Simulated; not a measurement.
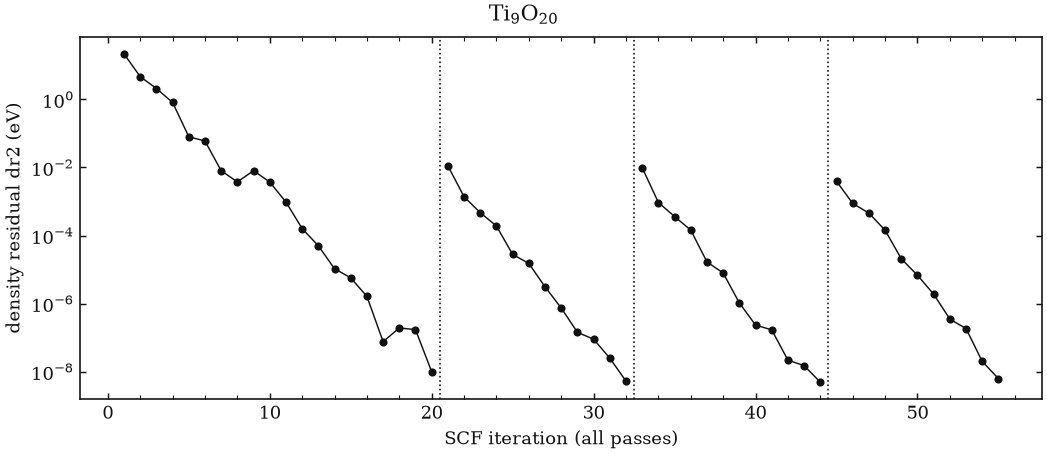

The plot shows the SCF iterations of a calculation: density residual dr2. Each stretch between dotted lines is the SCF of one geometry step of a relaxation. dr2 is the charge part; the magnetisation has a residual of its own.

Ti9O20 (defect cell, 29 atoms in the cell, total charge −2), run with an electronic-structure code.

```
crystal:
  lattice:
    - [-5.7270011024, -1.9090003675, -4.8875564549]
    - [1.9090003675, -5.7270011024, 4.8875564549]
    - [-1.9090003675, 5.7270011024, 4.8875564549]
  atoms:
    - { symbol: Ti, position: [0.8043946645, 0.6055427307, 0.201228275] }
    - { symbol: Ti, position: [0.5956855444, 0.1988519338, 0.3944572693] }
    - { symbol: Ti, position: [0.1956053355, 0.3968336106, 0.8011480662] }
    - { symbol: Ti, position: [0.4043144556, 0.798771725, 0.6031663894] }
    - { symbol: Ti, position: [0.7060512551, 0.6604773006, 0.5664772303] }
    - { symbol: Ti, position: [0.5, 0.25, 0.75] }
    - { symbol: Ti, position: [0.2939487449, 0.8604259752, 0.9544260455] }
    - { symbol: Ti, position: [0.9059999296, 0.0455739545, 0.3395226994] }
    - { symbol: Ti, position: [0.0940000704, 0.4335227697, 0.1395740248] }
    - { symbol: O, position: [0.6844023501, 0.8425017251, 0.7419624074], spin: 0.333 }
    - { symbol: O, position: [0.5, 0.4557800549, 0.9557800549] }
    - { symbol: O, position: [0.3155976499, 0.0575600573, 0.1580993749], spin: 0.333 }
    - { symbol: O, position: [0.9011691176, 0.260694223, 0.5629277353] }
    - { symbol: O, position: [0.0988308824, 0.6617586177, 0.3595251055] }
    - { symbol: O, position: [0.4070915351, 0.0104872753, 0.8109536719] }
    - { symbol: O, position: [0.2042648373, 0.6200146577, 0.0102452524] }
    - { symbol: O, position: [0.0, 0.2481622551, 0.2481622551], spin: 0.333 }
    - { symbol: O, position: [0.5929084649, 0.4038621368, 0.6033957402] }
    - { symbol: O, position: [0.7957351627, 0.8059804151, 0.4157498204] }
    - { symbol: O, position: [0.6977664878, 0.4370722647, 0.3382413823] }
    - { symbol: O, position: [0.5, 0.0442199451, 0.5442199451] }
    - { symbol: O, position: [0.3022335122, 0.6404748945, 0.739305777] }
    - { symbol: O, position: [0.8994606823, 0.8419006251, 0.1574982749], spin: 0.333 }
    - { symbol: O, position: [0.1005393177, 0.2580375926, 0.9424399427], spin: 0.333 }
    - { symbol: O, position: [0.3902305947, 0.5842501796, 0.3799853423] }
    - { symbol: O, position: [0.1995336033, 0.1890463281, 0.5961378632] }
    - { symbol: O, position: [0.0, 0.7518377449, 0.7518377449], spin: 0.333 }
    - { symbol: O, position: [0.6097694053, 0.9897547476, 0.1940195849] }
    - { symbol: O, position: [0.8004663967, 0.3966042598, 0.9895127247] }
  host:
    lattice:
      - [-1.9090003675, 1.9090003675, 4.8875564549]
      - [1.9090003675, -1.9090003675, 4.8875564549]
      - [1.9090003675, 1.9090003675, -4.8875564549]
    atoms:
      - { symbol: Ti, position: [0.0, 0.0, 0.0] }
      - { symbol: Ti, position: [0.75, 0.25, 0.5] }
      - { symbol: O, position: [0.9552981746, 0.4552981746, 0.5] }
      - { symbol: O, position: [0.2052981746, 0.2052981746, 0.0] }
      - { symbol: O, position: [0.5447018254, 0.0447018254, 0.5] }
      - { symbol: O, position: [0.7947018254, 0.7947018254, 0.0] }
total_charge: -2
basis:
  ecutwfc: 420
  xc_grid: 2
kpoints:
  mp_grid: { grid: [2, 2, 2], shift: [0.5, 0.5, 0.5] }
hamiltonian:
  xc: pbe
  hubbard: { sites: [{ species: Ti, l: d, u_eff: 4.0 }] }
scf:
  occupations: { method: gaussian, width: 0.01 }
  convergence: { dr2_threshold: 1.0e-08 }
output:
  forces: true
  eigenvalues: true
magnetization:
  spin_polarized: true
relax:
  adjacent_minimum: "off"
  f_tol: 0.025
  max_steps: 45
```

Command:
```bash
dft run input.yaml --threads 4 --pin off --max-ram 10240MiB --backend cpu --events-out ev --progress --plain --runs-dir out
```

> How did this run end?

Converged, in 55 iterations in all. There are 4 passes, of 20, 12, 12 and 11 iterations. In pass 1, the residual falls unevenly and jumps up by a factor of two or more twice on the way down. The first pass is the longest because it starts from scratch; later ones start from the previous geometry's density. The program keeps the magnetisation out of the quasi-Newton mixer until iteration 7 and then restarts the mixer with it. The relaxation met its thresholds.

Cost: the run behind this (29 atoms in its input) took 41 s of wall time on 4 threads of Intel Xeon Platinum 8488C (Sapphire Rapids), with a peak memory of 1.4 GiB. The machine was shared, and the program was a development build.
